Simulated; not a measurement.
# H2 (hydrogen): levels of theory compared

Wanted: a comparison of 5 runs (HF/STO-3G, B2PLYP/6-31G, RPBEx+VWNRPAc/def2-mTZVPP, B3LYP/cc-pVTZ, MP2/6-31+G*) of H2 (hydrogen). 

Program for the calculation: unnamed code.

9 further runs of the same task are left out: 1 that didn't finish, 8 set aside as unsound or not needed.

**What is known from experiment.**

H₂ is two protons held by a single σ bond made of one electron pair, and its light nuclei make zero-point motion and isotopic mass matter in almost every measured energy. Coulomb explosion imaging of a supersonic jet gives an equilibrium distance of 1.34 a.u., from a Morse fit to the measured potential [9]. This is unusually short against the accepted value of about 1.4 a.u. and is a poor test of a calculated bond length.

The strength of the bond has been measured very precisely in D₂. Laser spectroscopy of a supersonic beam gives an adiabatic ionization energy of 124745.39374 ± 0.00003 cm⁻¹ between rovibrational ground levels, and a thermochemical cycle then gives D₀ = 36748.36228 ± 0.00003 cm⁻¹ for the centroid of the N = 0 level [5]. The static well depth of D₂ is greater than D₀ by the zero-point energy, roughly 0.19 eV. The static adiabatic ionization energy lies above the measured one by roughly 0.09 eV, because the ion is more weakly bound and has less zero-point energy.

Rotation of H₂ appears in the Raman spectrum of para-enriched gas at about 3 bar and room temperature, with lines at 355 (J = 0→2), 586 (1→3), 812 (2→4) and 1032 cm⁻¹ (3→5) [6]. High in the ground-state well, the v = 11 levels of H₂ with J = 1, 3, 4 and 5 lie at 32937.7554 ± 0.0016, 33186.4791 ± 0.0016, 33380.1025 ± 0.0033 and 33615.5371 ± 0.0018 cm⁻¹ above v = 0, J = 0; they were extracted from two-photon EF–X transitions using known EF level energies [7]. They test the anharmonic part of the potential, not a harmonic frequency.

Electronic excitation weakens the bond. In VUV absorption of D₂, the B state has its v = 0 and v = 1 levels (J = 0) at 90633.47 and 91575.79 cm⁻¹ above the ground level, each ± 0.03 cm⁻¹ [4], a much smaller vibrational spacing than in the ground state. The C ¹Πᵤ⁻ level with v = 0, J = 1 lies at 99424.672 ± 0.006 cm⁻¹, an earlier laser value quoted in [4]. The Q(1) line of the D–X (0,0) band of D₂ is at 113162.66 ± 0.06 cm⁻¹ [8].

Electron energy loss shows broader envelopes. Fits averaged over beam energies of 14–25 keV put the main excitation peak at 12.67 ± 0.02 eV in H₂ and 12.80 ± 0.04 eV in D₂, for gas at about 30 K [2]. A fit with three excitation peaks at 18.6 keV, on gas with 96 % D₂, gives 11.793 ± 0.020, 12.730 ± 0.005 and 14.875 ± 0.011 eV [3]. The two D₂ values near 12.8 eV are not the same quantity: the first is the only excitation peak in its fit, the second is one of three.

The closed shell interacts only weakly with rare gases. At room temperature, the second virial coefficient of the deuteron shielding of dilute D₂, after subtraction of an estimated bulk susceptibility term, is −0.55 ± 0.20 in He, 0.27 ± 0.09 in Ne and −3.78 ± 0.62 ppm mL/mol in Ar [1]. The Ne value is a small difference of two large terms and is opposite in sign to the calculated −0.38 ppm mL/mol, so its sign is not secure.

Sources

[1] "Weak intermolecular interactions in gas-phase NMR" (2011, arXiv:1107.5261)
[2] "Electron scattering on hydrogen and deuterium molecules at 14-25 keV by the "Troitsk nu-mass" experiment" (2016, arXiv:1603.04243)
[3] "Precision measurement of the electron energy-loss function in tritium and deuterium gas for the KATRIN experiment" (2021, arXiv:2105.06930)
[4] "VUV Fourier-transform absorption study of the Lyman and Werner bands in D2" (2012, arXiv:1204.3024)
[5] "Improved Ionization and Dissociation Energies of the Deuterium Molecule" (2022, arXiv:2202.00532)
[6] "Reconversion of Parahydrogen Gas in Surfactant-Coated Glass NMR Tubes" (2023, doi:10.3390/molecules28052329)
[7] "Precision measurements and test of molecular theory in highly excited vibrational states of H2 (v = 11)" (2016, doi:10.1007/s00340-016-6570-1)
[8] "VUV Spectroscopic Study of the D^1\Pi State of Molecular Deuterium" (2013, arXiv:1301.0415)
[9] "Determination of the He-He, Ne-Ne, Ar-Ar, and H$_{2}$ interaction potential by wave function imaging" (2018, arXiv:1802.02787)

This is context; the session makes no direct comparison.

### 1 Starting point

H2: 2 atoms, total charge 0, spin state singlet. SMILES: `[H][H]`. The shape is that of a PBE0-D4/def2-TZVP optimisation.

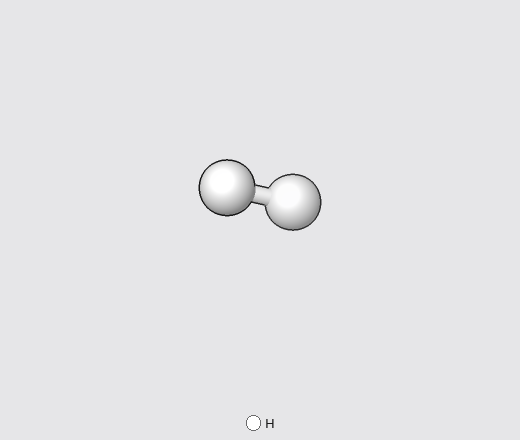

The structure, seen from a chosen angle (hydrogen white).

### 2 Energy and forces at HF/STO-3G (run 1)

Input file input.yaml:

```yaml
crystal:
  periodic: [false, false, false]
  atoms:
    - {symbol: H, position_ang: [0.319300, -0.099200, 0.165500]}
    - {symbol: H, position_ang: [-0.319300, 0.099200, -0.165500]}
basis:
  gaussian:
    orbitals: STO-3G
hamiltonian:
  xc: hf
accuracy: high
output: {forces: true, orbitals: {seedname: orbitals}}
```

Command:

```bash
$ dft run input.yaml --threads 1 --pin off --max-ram 2610MiB --events-out events.jsonl --progress --plain --runs-dir runs
```

Output:

```text
Warning: RAYON_NUM_THREADS=1 ignored (pool sized by the plan → 1); use --threads N
Functional definition: HF
  name "HF"
  exchange = exact_x
  correlation = 0
19 factors; integrals over basis functions are off by at most 4.6e-10 eV
mean field evaluation 1: about -30.3873 eV, gradient 1.4e-14 eV
mean field evaluation 2: about -30.3789 eV, gradient 1.1e-14 eV
mean field -30.37894313 eV, -1.1164055685 hartree, gradient 0.0e0 eV, S^2 0.000000; 0 other end points of the search recorded, 0 dependent functions left out
the calculation of the forces begins
reference -30.37894313 eV, -1.1164055685 hartree; 1, 1 occupied and 1, 1 virtual orbitals, 19 factors
Total energy: -30.37894313 eV, -1.1164055685 hartree
Atom 0 at     0.319300    -0.099200     0.165500 Å, force    -1.461280     0.453990    -0.757413 eV/Å
Atom 1 at    -0.319300     0.099200    -0.165500 Å, force     1.461280    -0.453990     0.757413 eV/Å
Dipole moment:     0.000000     0.000000     0.000000 e Å
```

Run time: 0.04 s. Hardware: 1 thread of Arm Neoverse V2, shared host.

### 3 Energy and gradient at B2PLYP/6-31G (run 2)

Input file in.yaml:

```yaml
crystal:
  periodic: [false, false, false]
  atoms:
    - {symbol: H, position_ang: [0.319300, -0.099200, 0.165500]}
    - {symbol: H, position_ang: [-0.319300, 0.099200, -0.165500]}
basis:
  gaussian:
    orbitals: 6-31G
output: {forces: true, orbitals: {seedname: orbitals}}
accuracy: high
correlation:
  frozen_orbitals: {H: 0}
hamiltonian:
  xc: {name: B2PLYP}
```

Command:

```bash
$ dft run in.yaml --threads 1 --pin off --max-ram 2610MiB --events-out events.jsonl --progress --plain --runs-dir runs
```

Output:

```text
Warning: RAYON_NUM_THREADS=1 ignored (pool sized by the plan → 1); use --threads N
Functional definition: B2PLYP
  name "B2PLYP"
  parameter a = 0.53
  parameter c = 0.27
  exchange = (1 - a)*b88_x + a*exact_x
  correlation = (1 - c)*lyp_c + c*(mp2_os + mp2_ss)
74 factors; integrals over basis functions are off by at most 1.1e-8 eV
mean field evaluation 1: about -31.4215 eV, gradient 5.0e-1 eV
mean field evaluation 2: about -31.4175 eV, gradient 5.2e-1 eV
mean field evaluation 4: about -31.4185 eV, gradient 8.8e-7 eV
mean field evaluation 8: about -31.4185 eV, gradient 1.2e-11 eV
mean field -31.41854278 eV, -1.1546101510 hartree, gradient 3.0e-10 eV, S^2 0.000000; 0 other end points of the search recorded, 0 dependent functions left out
reference -31.41855447 eV, -1.1546105804 hartree; 1, 1 occupied and 3, 3 virtual orbitals, 74 factors
second order -0.58114842 eV of doubles, -0.00000000 eV of singles
the calculation of the forces begins
Total energy: -31.57546454 eV, -1.1603769193 hartree
Atom 0 at     0.319300    -0.099200     0.165500 Å, force    -0.208163     0.064672    -0.107895 eV/Å
Atom 1 at    -0.319300     0.099200    -0.165500 Å, force     0.208163    -0.064672     0.107895 eV/Å
Dipole moment:     0.000000    -0.000000     0.000000 e Å
```

Run time: 0.22 s. Hardware: 1 thread of Arm Neoverse V2, shared host.

### 4 The energy at RPBEx+VWNRPAc/def2-mTZVPP (run 3)

Input file input.yaml:

```yaml
crystal:
  periodic: [false, false, false]
  atoms:
    - {symbol: H, position_ang: [0.319300, -0.099200, 0.165500]}
    - {symbol: H, position_ang: [-0.319300, 0.099200, -0.165500]}
basis:
  gaussian:
    orbitals: def2-mTZVPP
hamiltonian:
  xc:
    text: |
      exchange = rpbe_x
      correlation = vwn_rpa_c
output:
  orbitals: {seedname: orbitals}
```

Command:

```bash
$ dft run input.yaml --threads 1 --pin off --max-ram 2610MiB --events-out events.jsonl --progress --plain --runs-dir runs
```

Output:

```text
Warning: RAYON_NUM_THREADS=1 ignored (pool sized by the plan → 1); use --threads N
Functional definition: unnamed
  exchange = rpbe_x
  correlation = vwn_rpa_c
96 factors; integrals over basis functions are off by at most 7.3e-4 eV
mean field evaluation 1: about -34.1665 eV, gradient 7.5e0 eV
mean field evaluation 2: about -34.3444 eV, gradient 2.3e0 eV
mean field evaluation 4: about -34.3627 eV, gradient 1.8e-2 eV
mean field evaluation 8: about -34.3615 eV, gradient 2.8e-6 eV
mean field -34.36152184 eV, -1.2627626365 hartree, gradient 2.2e-6 eV, S^2 0.000000; 0 other end points of the search recorded, 0 dependent functions left out
reference -34.36153965 eV, -1.2627632910 hartree; 1, 1 occupied and 9, 9 virtual orbitals, 96 factors
Total energy: -34.36153965 eV, -1.2627632910 hartree
```

It took 0.08 s on 1 thread of Arm Neoverse V2, shared host.

Run 4 isn't shown in full; the table further down has it.

### 5 Energy and forces at MP2/6-31+G(d) (spherical functions) (run 5)

Input file job.yaml:

```yaml
crystal:
  periodic: [false, false, false]
  atoms:
    - {symbol: H, position_ang: [0.319300, -0.099200, 0.165500]}
    - {symbol: H, position_ang: [-0.319300, 0.099200, -0.165500]}
basis:
  gaussian: {orbitals: 6-31+G_st_.json}
correlation: {method: mp2, frozen_orbitals: {H: 0}}
accuracy: high
output: {forces: true, orbitals: {seedname: orbitals}}
```

The basis set 6-31+G* is read from a file made from the Basis Set Exchange's data (not shown).

Command:

```bash
$ dft run job.yaml --threads 1 --pin off --max-ram 2610MiB --events-out events.jsonl --progress --plain --runs-dir runs
```

Output:

```text
Warning: RAYON_NUM_THREADS=1 ignored (pool sized by the plan → 1); use --threads N
[... 4 set-up lines as earlier in the session ...]
74 factors; integrals over basis functions are off by at most 1.1e-8 eV
mean field evaluation 1: about -30.6109 eV, gradient 3.5e0 eV
mean field evaluation 2: about -30.6087 eV, gradient 3.5e0 eV
mean field evaluation 4: about -30.6575 eV, gradient 7.0e-4 eV
mean field evaluation 8: about -30.6575 eV, gradient 2.0e-10 eV
mean field -30.65748600 eV, -1.1266418303 hartree, gradient 2.4e-9 eV, S^2 0.000000; 0 other end points of the search recorded, 0 dependent functions left out
reference -30.65748600 eV, -1.1266418303 hartree; 1, 1 occupied and 3, 3 virtual orbitals, 74 factors
second order -0.47478233 eV of doubles, -0.00000000 eV of singles
the calculation of the forces begins
Total energy: -31.13226833 eV, -1.1440897591 hartree
Atom 0 at     0.319300    -0.099200     0.165500 Å, force    -0.273341     0.084921    -0.141678 eV/Å
Atom 1 at    -0.319300     0.099200    -0.165500 Å, force     0.273341    -0.084921     0.141678 eV/Å
Dipole moment:     0.000000    -0.000000     0.000000 e Å
```

Run time: 0.04 s. Hardware: 1 thread of Arm Neoverse V2, shared host.

### 6 The series

| run | level | frozen core orbitals | task | energy (Eh) | dipole moment (D) | HOMO energy (eV) | LUMO energy (eV) | wall time |
| --- | --- | --- | --- | --- | --- | --- | --- | --- |
| 1 | HF/STO-3G | – | gradient | -1.116406 | 0.00 | -15.67 | 18.09 | 0.04 s |
| 2 | B2PLYP/6-31G | 0 | gradient | -1.160377 | 0.00 | -13.62 | 4.24 | 0.22 s |
| 3 | RPBEx+VWNRPAc/def2-mTZVPP | – | energy | -1.262763 | – | -11.20 | 1.51 | 0.08 s |
| 4 | B3LYP/cc-pVTZ | – | gradient | -1.179992 | 0.00 | -11.79 | 1.56 | 0.26 s |
| 5 | MP2/6-31+G* (spherical functions) | 0 | gradient | -1.144090 | 0.00 | -16.16 | 6.44 | 0.04 s |

### 7 What came out

| quantity | value |
| --- | --- |
| run 5: total energy | -1.14409 Eh |
| run 5: dipole moment (correlated density) | 0.00 D |
| run 5: HOMO energy (Hartree–Fock orbitals) | -16.16 eV |
| run 5: LUMO energy (Hartree–Fock orbitals) | 6.44 eV |
| run 5: HOMO–LUMO gap (Hartree–Fock orbitals) | 22.61 eV |
| run 5: correlation energy | -17.4 mEh |
| run 5: largest force on an atom | 0.319 eV/Å |

What this shows: Over runs 1, 2, 3, 4 the HOMO–LUMO gap runs from 12.70 eV (RPBEx+VWNRPAc/def2-mTZVPP) to 33.77 eV (HF/STO-3G). The two ends differ in method and basis. Totals of different functionals can't be ranked against each other. In run 1 the basis is minimal, so the values are rough. All runs together took 0.64 s, the longest 0.26 s.
